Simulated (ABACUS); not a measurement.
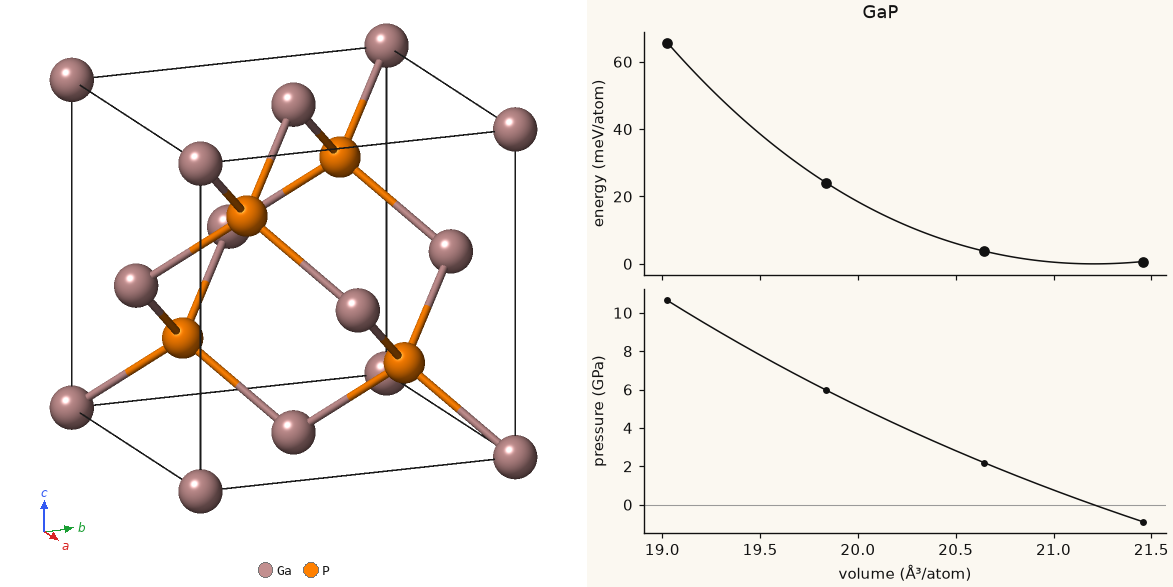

The figure shows the energy and pressure against volume for GaP, space group F-43m (No. 216). The conventional cell is drawn beside the plot.

Cell as given: a = 3.854 Å, b = 3.854 Å, c = 3.854 Å, α = 60.00°, β = 60.00°, γ = 60.00°; 2 atoms.

How it was computed, with ABACUS 3.10.1: DFT in plane waves or numerical atomic orbitals with pseudopotentials, no spin polarisation; energies at scaled volumes of the given cell, shape and fractions fixed, counted from the fit's minimum, third-order Birch-Murnaghan fit. Level: PBE.

- k mesh: 7×7×7
- occupations: Fermi–Dirac
- smearing width: 0.05 eV
- potentials: unnamed-code NC PBE
- wave cutoff: 1361 eV
- density cutoff: 5442 eV
- program settings: basis DZP

### What equilibrium volume and bulk modulus follow from the curve?

A third-order Birch–Murnaghan fit gives V0 = 21.21 Å³/atom, B0 = 77.6 GPa and B′ = 4.2.

### Read off the course of the pressure.

It falls from 10.64 GPa at volume 19.03 Å³/atom to −0.88 GPa at 21.45 Å³/atom, and changes sign near 21.22 Å³/atom.

Keep in mind: home made orbitals.

The computed values:

```json
{"volume (Å³/atom)": "19.03", "energy (meV/atom)": "65.64", "pressure (GPa)": "10.64"}
{"volume (Å³/atom)": "19.84", "energy (meV/atom)": "24.15", "pressure (GPa)": "5.98"}
{"volume (Å³/atom)": "20.65", "energy (meV/atom)": "3.79", "pressure (GPa)": "2.19"}
{"volume (Å³/atom)": "21.45", "energy (meV/atom)": "0.68", "pressure (GPa)": "-0.88"}
```

Timing: 5 timed runs behind this (PBE equation of state; inputs of 2 atoms) took 3.4 to 15 s of wall time each (median 3.8 s), on 4 MPI ranks of Intel Xeon Platinum 8488C (Sapphire Rapids). Launch command: `OMP_NUM_THREADS=1 mpirun -np 4 abacus > log`. The hosts were shared, so the times are rough.
